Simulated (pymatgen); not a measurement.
# Which form of LiTi₂S₄?

LiTi₂S₄ is shown here in two structures: monoclinic C2/m with a = 13.675 Å, b = 3.424 Å, c = 5.923 Å and β = 115.1°, and cubic Fd3̄m with a = 10.168 Å; both cells were computed by DFT. Both are simulations from the crystal structure: X-rays of 0.5 Å, from 1° to 18°, kinematic theory, the atoms at rest. Only the 25 strongest lines are included.

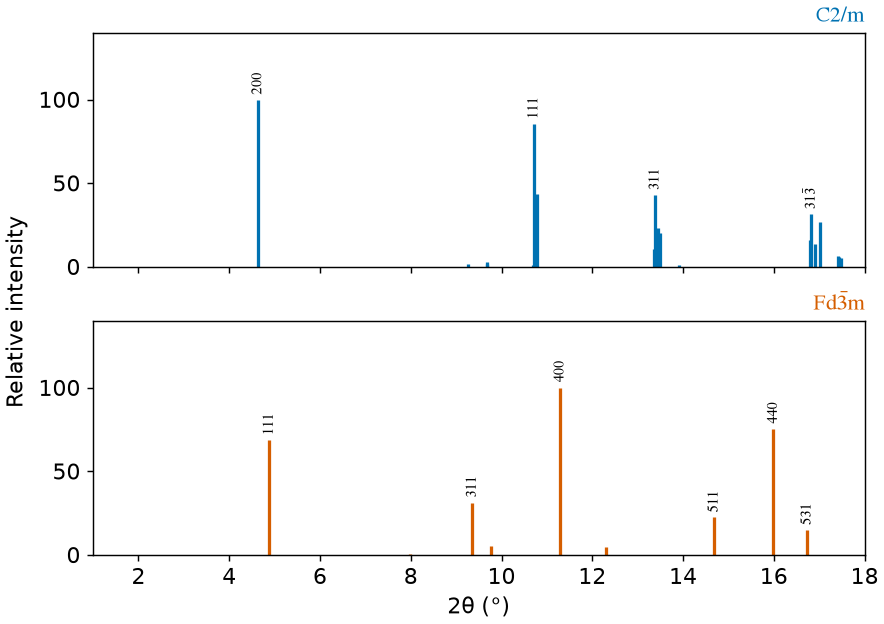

A line at 13.38° (43 %) points to C2/m: Fd3̄m has none within 0.6° of it. A line at 15.99° (75 %) points to Fd3̄m: C2/m has none within 0.6° of it. The C2/m form takes 17.9 Å³ an atom, the Fd3̄m form 18.8 Å³. The simulation doesn't tell which of the two is stable.

What the underlying runs cost (pymatgen, X-ray powder pattern, LiTi2S4): 2 runs, 1.2 to 1.5 s each, on 1 thread of Arm Neoverse V2, shared host.
